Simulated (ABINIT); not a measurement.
## AlPO4 (P6_3mc): G0W0 with ABINIT, start to end

Wanted: ground state, empty states, screening and self-energy for AlPO4 (P6_3mc).

Main program and level: ABINIT 10.8.3; LDA and many-body steps on it, plane waves.

## Step 1: The starting structure

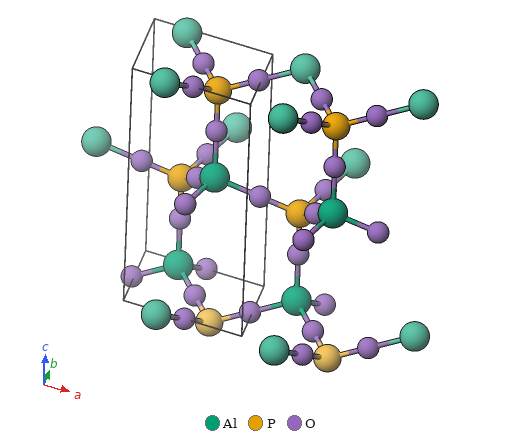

The cell as given, slightly off an axis (aluminium teal, phosphorus orange, oxygen purple). 2×1×1 cells are drawn. Some periodic images of atoms are drawn too.

The cell and positions are those that the Materials Project relaxed with its own functionals (PBE, PBE+U or r2SCAN), kept fixed.

## Step 2: Ground state

This step: ABINIT 10.8.3; DFT, LDA, plane waves, norm-conserving pseudopotentials.

The ground-state density comes first.

Contents of run.abi:

```
acell 3*1.0 Angstrom
rprim 
  5.286038595291 -0.000000000023 0.000000000000
  -2.643019297626 4.577843708919 0.000000000000
  0.000000000000 0.000000000000 8.629421130000
ntypat 3
znucl 13 15 8
natom 12
typat 1 1 2 2 3 3 3 3 3 3 3 3
xred 
  0.333333333333 0.666666666667 0.061953480000
  0.666666666667 0.333333333333 0.561953480000
  0.666666666667 0.333333333333 0.936991050000
  0.333333333333 0.666666666667 0.436991050000
  0.021461586667 0.510730793333 0.495434450000
  0.510730793333 0.021461586667 0.995434450000
  0.978538413333 0.489269206667 0.995434450000
  0.333333333333 0.666666666667 0.261550200000
  0.666666666667 0.333333333333 0.761550200000
  0.489269206667 0.510730793333 0.495434450000
  0.489269206667 0.978538413333 0.495434450000
  0.510730793333 0.489269206667 0.995434450000
pp_dirpath "pseudos"
pseudos "Al.upf, P.upf, O.upf"
ecut 36
ngkpt 3 3 2
nshiftk 1
shiftk 0 0 0
kptopt 1
chksymbreak 0
nband 42
occopt 1
tolvrs 1e-08
nstep 60
prtwf 0
optforces 0
optstress 0
indata_prefix "in"
outdata_prefix "out"
tmpdata_prefix "tmp"
```

Started as:

```
$ OMP_NUM_THREADS=1 mpirun -n 6 abinit run.abi > log
```

Numbers of over 12 decimals in the logs are rounded to 6 here.

The log of the run:

```text
.Version 10.8.3 of ABINIT. v10.8.2 released Aug 2026.

 Symmetries : space group P6_3 m c (#186); Bravais hP (primitive hexag.)
================================================================================
 Values of the parameters that define the memory need of the present run
     intxc =       0    ionmov =       0      iscf =       7    lmnmax =       6
     lnmax =       6     mgfft =      90  mpssoang =       3    mqgrid =    4405
     natom =      12  nloc_mem =       1    nspden =       1   nspinor =       1
    nsppol =       1      nsym =      12    n1xccc =    2501    ntypat =       3
    occopt =       1   xclevel =       1
-    mband =          42        mffmem =           1         mkmem =           1
       mpw =       14538          nfft =      262440          nkpt =           6
================================================================================
  Rough estimation (10% accuracy) of disk space for files :
================================================================================

--------------------------------------------------------------------------------
------------- Echo of variables that govern the present computation ------------
--------------------------------------------------------------------------------
 -outvars: echo values of preprocessed input variables --------
            acell      1.8897261259E+00  1.8897261259E+00  1.8897261259E+00 Bohr

      chksymbreak           0
             ecut      3.60000000E+01 Hartree
-          fftalg         312

              ixc       -1012
              kpt      0.00000000E+00  0.00000000E+00  0.00000000E+00
                       3.33333333E-01  0.00000000E+00  0.00000000E+00
                       3.33333333E-01  3.33333333E-01  0.00000000E+00
                       0.00000000E+00  0.00000000E+00  5.00000000E-01
                       3.33333333E-01  0.00000000E+00  5.00000000E-01
                       3.33333333E-01  3.33333333E-01  5.00000000E-01
         kptrlatt        3    0    0      0    3    0      0    0    2
          kptrlen      2.99674957E+01
P           mkmem           1
            natom          12
            nband          42
            ngfft          54      54      90
             nkpt           6
            nstep          60
             nsym          12
           ntypat           3
              occ      2.000000  2.000000  2.000000  2.000000  2.000000  2.000000
                       2.000000  2.000000  2.000000  2.000000  2.000000  2.000000
                       2.000000  2.000000  2.000000  2.000000  2.000000  2.000000
                       2.000000  2.000000  2.000000  2.000000  2.000000  2.000000
                       2.000000  2.000000  2.000000  2.000000  2.000000  2.000000
                       2.000000  2.000000  0.000000  0.000000  0.000000  0.000000
                       0.000000  0.000000  0.000000  0.000000  0.000000  0.000000
        optforces           0
        optstress           0
            prtwf           0
            rprim      5.2860385953E+00 -2.3000000000E-11  0.0000000000E+00
                      -2.6430192976E+00  4.5778437089E+00  0.0000000000E+00
                       0.0000000000E+00  0.0000000000E+00  8.6294211300E+00
          spgroup         186

           tolvrs      1.00000000E-08

             xred      3.3333333333E-01  6.6666666667E-01  6.1953480000E-02
                       6.6666666667E-01  3.3333333333E-01  5.6195348000E-01
                       6.6666666667E-01  3.3333333333E-01  9.3699105000E-01
                       3.3333333333E-01  6.6666666667E-01  4.3699105000E-01
[...]
znucl       13.00000   15.00000    8.00000

================================================================================

 chkinp: Checking input parameters for consistency.

================================================================================
== DATASET  1 ==================================================================
-   mpi_nproc: 6, omp_nthreads: 1 (-1 if OMP is not activated)

--- !DatasetInfo
iteration_state: {dtset: 1, }
dimensions: {natom: 12, nkpt: 6, mband: 42, nsppol: 1, nspinor: 1, nspden: 1, mpw: 14538, }
cutoff_energies: {ecut:  36.0, pawecutdg:  -1.0, }
electrons: {nelect:   6.40000000E+01, charge:   0.00000000E+00, occopt:   1.00000000E+00, tsmear:   1.00000000E-02, }

 Real(R)+Recip(G) space primitive vectors, cartesian coordinates (Bohr,Bohr^-1):
 R(1)=  9.9891652  0.0000000  0.0000000  G(1)=  0.1001085  0.0577976  0.0000000
 R(2)= -4.9945826  8.6508709  0.0000000  G(2)=  0.0000000  0.1155953  0.0000000
 R(3)=  0.0000000  0.0000000 16.3072426  G(3)=  0.0000000  0.0000000  0.0613224
 Unit cell volume ucvol=  1.4091900E+03 bohr^3
 Angles (23,13,12)=  9.00000000E+01  9.00000000E+01  1.20000000E+02 degrees

 getcut: wavevector=  0.0000  0.0000  0.0000  ngfft=  54  54  90
         ecut(hartree)=     36.000   => boxcut(ratio)=   2.00192

--- Pseudopotential description ------------------------------------------------
- Al Generated using ONCVPSP code by D. R. Hamann
- 13.00000   3.00000  180309                  znucl, zion, pspdat
12 -1012 2 -1 1854                            pspcod,pspxc,lmax,lloc,mmax
     nproj     2     2     2
  pspatm : epsatm=    0.57439143
         --- l  ekb(1:nproj) -->
[...]
pspatm: atomic psp has been read  and splines computed

[...]
pspatm : epsatm=    6.27558587
         --- l  ekb(1:nproj) -->
[...]
2   -1.033686
 pspatm: atomic psp has been read  and splines computed

   4.18667105E+03                                ecore*ucvol(ha*bohr**3)
--------------------------------------------------------------------------------

_setup2: Arith. and geom. avg. npw (full set) are   14541.278   14541.263

================================================================================

--- !BeginCycle
iteration_state: {dtset: 1, }
solver: {iscf: 7, nstep: 60, nline: 4, wfoptalg: 0, }
tolerances: {tolvrs: 1.00E-08, }

     iter   Etot(hartree)      deltaE(h)  residm     vres2
 ETOT  1  -150.27848612669    -1.503E+02 1.610E-01 2.083E+03
 ETOT  2  -150.58835575997    -3.099E-01 2.119E-02 1.385E+03
 ETOT  3  -151.23782627925    -6.495E-01 7.826E-03 3.550E+01
 ETOT  4  -151.24455073515    -6.724E-03 2.997E-03 2.499E+00
 ETOT  5  -151.24461815181    -6.742E-05 7.491E-04 3.880E-01
 ETOT  6  -151.24464430136    -2.615E-05 8.793E-04 7.823E-02
 ETOT  7  -151.24465153298    -7.232E-06 4.744E-04 2.465E-02
 ETOT  8  -151.24465519424    -3.661E-06 5.805E-04 1.078E-03
 ETOT  9  -151.24465521665    -2.241E-08 2.974E-04 1.385E-04
 ETOT 10  -151.24465521974    -3.085E-09 3.429E-04 1.191E-05
 ETOT 11  -151.24465522037    -6.288E-10 2.350E-04 5.739E-07
 ETOT 12  -151.24465522039    -2.214E-11 1.887E-04 6.284E-08
 ETOT 13  -151.24465522040    -8.384E-12 1.673E-04 4.563E-09

 At SCF step   13       vres2   =  4.56E-09 < tolvrs=  1.00E-08 =>converged.

--- !ResultsGS
iteration_state: {dtset: 1, }
comment   : Summary of ground state results
lattice_vectors:
- [  9.9891652,  -0.0000000,   0.0000000, ]
- [ -4.9945826,   8.6508709,   0.0000000, ]
- [  0.0000000,   0.0000000,  16.3072426, ]
lattice_lengths: [   9.98917,    9.98917,   16.30724, ]
lattice_angles: [ 90.000,  90.000, 120.000, ] # degrees, (23, 13, 12)
lattice_volume:   1.4091900E+03
convergence: {deltae: -8.384E-12, res2:  4.563E-09, residm:  1.673E-04, diffor:  0.000E+00, }
etotal    :  -1.51244655E+02
entropy   :   0.00000000E+00
fermie    :  -6.01043434E-02
cartesian_stress_tensor: null
pressure_GPa: null
xred      :
- [  3.3333E-01,   6.6667E-01,   6.1953E-02, Al]
- [  6.6667E-01,   3.3333E-01,   5.6195E-01, Al]
- [  6.6667E-01,   3.3333E-01,   9.3699E-01,  P]
- [  3.3333E-01,   6.6667E-01,   4.3699E-01,  P]
- [  2.1462E-02,   5.1073E-01,   4.9543E-01,  O]
- [  5.1073E-01,   2.1462E-02,   9.9543E-01,  O]
- [  9.7854E-01,   4.8927E-01,   9.9543E-01,  O]
- [  3.3333E-01,   6.6667E-01,   2.6155E-01,  O]
- [  6.6667E-01,   3.3333E-01,   7.6155E-01,  O]
- [  4.8927E-01,   5.1073E-01,   4.9543E-01,  O]
- [  4.8927E-01,   9.7854E-01,   4.9543E-01,  O]
- [  5.1073E-01,   4.8927E-01,   9.9543E-01,  O]
cartesian_forces: null
force_length_stats: {min: null, max: null, mean: null, }

 Integrated electronic density in atomic spheres:
 ------------------------------------------------
 Atom  Sphere_radius  Integrated_density
[...]
================================================================================

 ----iterations are completed or convergence reached----

 Mean square residual over all n,k,spin=   14.429E-07; max=  16.734E-05
 reduced coordinates (array xred) for   12 atoms
[...]
0.333333333333      0.666666666667      0.261550200000
       0.666666666667      0.333333333333      0.761550200000
       0.489269206667      0.510730793333      0.495434450000
       0.489269206667      0.978538413333      0.495434450000
       0.510730793333      0.489269206667      0.995434450000
 rms dE/dt=  0.0000E+00; max dE/dt=  0.0000E+00; dE/dt below (all hartree)
    1       0.000000000000      0.000000000000      0.000000000000
    2       0.000000000000      0.000000000000      0.000000000000
    3       0.000000000000      0.000000000000      0.000000000000
    4       0.000000000000      0.000000000000      0.000000000000
    5       0.000000000000      0.000000000000      0.000000000000
    6       0.000000000000      0.000000000000      0.000000000000
    7       0.000000000000      0.000000000000      0.000000000000
    8       0.000000000000      0.000000000000      0.000000000000
    9       0.000000000000      0.000000000000      0.000000000000
   10       0.000000000000      0.000000000000      0.000000000000
[...]
cartesian coordinates (angstrom) at end:
[...]
8      1.3e-11     3.051896     2.257027
    9      2.643019     1.525948     6.571737
   10      1.236425     2.338046     4.275313
   11      1.908e-11     4.479596     4.275313
   12      1.406595     2.239798     8.590023
 length scales=  1.889726125908  1.889726125908  1.889726125908 bohr
              =  1.000000000000  1.000000000000  1.000000000000 angstroms
 prteigrs : about to open file out_EIG
 Fermi (or HOMO) energy (hartree) =  -0.06010   Average Vxc (hartree)=  -0.28528
 Eigenvalues (hartree) for nkpt=   6  k points:
 kpt#   1, nband= 42, wtk=  0.05556, kpt=  0.0000  0.0000  0.0000 (reduced coord)
  -0.80375   -0.79844   -0.71118   -0.69936   -0.69936   -0.69910   -0.69891   -0.69891
  -0.42099   -0.38635   -0.30364   -0.28494   -0.28494   -0.28478   -0.27723   -0.27723
  -0.17542   -0.16002   -0.16002   -0.15157   -0.15157   -0.14135   -0.14135   -0.14104
  -0.14104   -0.14025   -0.08968   -0.08968   -0.06093   -0.06093   -0.06031   -0.06010
   0.13625    0.21373    0.22659    0.24059    0.25999    0.25999    0.26283    0.27189
   0.30015    0.30015
 prteigrs : prtvol=0 or 1, do not print more k-points.

--- !EnergyTerms
iteration_state     : {dtset: 1, }
comment             : Components of total free energy in Hartree
kinetic             :  9.88649098228285E+01
hartree             :  7.61586256139188E+01
xc                  : -4.00502499981191E+01
Ewald energy        : -6.22239138517442E+01
psp_core            :  2.97097695219222E+00
local_psp           : -2.06693171005694E+02
non_local_psp       : -2.02718327537783E+01
total_energy        : -1.51244655220396E+02
total_energy_eV     : -4.11557673084242E+03
band_energy         : -2.06309723410197E+01

== END DATASET(S) ==============================================================
================================================================================

 -outvars: echo values of variables after computation  --------
           etotal     -1.5124465522E+02
            nband          42
             nkpt           6
          spgroup         186
 [... the other variables as echoed above ...]

 Calculation completed.
```

Elapsed: 45 s, on 6 MPI ranks of Arm Neoverse V1, shared host; peak memory 0.78 GiB; 4.5 min of CPU time.

This step gave:

- total energy: -4115.5767 eV
- gap: 5.343 eV
- k of the valence top: 0, 0, 0
- k of the conduction bottom: 0, 0, 0
- least direct gap: 5.343 eV

The gap is direct, at Γ.

(Continued in part 2 of 3.)

[Paths, hosts, dates, memory and timing lines, banners, echoed tables and standing remarks are left out of the program output.]

[Logs are printed without paths, hosts, clocks, repeated set-up lines and the standing remarks that a program may print on its own settings, such as how far it seeks lower states.]

[Runs of the session that timed out or met a known fault of the program may be left out.]

[Hosts, paths, dates, database ids (printed as entryN), source tags and the programs' standing remarks are cut or masked in the printed files.]

[G0W0 gaps are taken among the corrected bands and points alone; a level outside them can change the order at an edge.]

[Where the unnamed code stands beside ABINIT at settings called matched, ABINIT's density can come from a denser mesh and the files from another edition; pairs whose starting gaps differed by over 0.03 eV were left out, so agreement reads better than it is.]
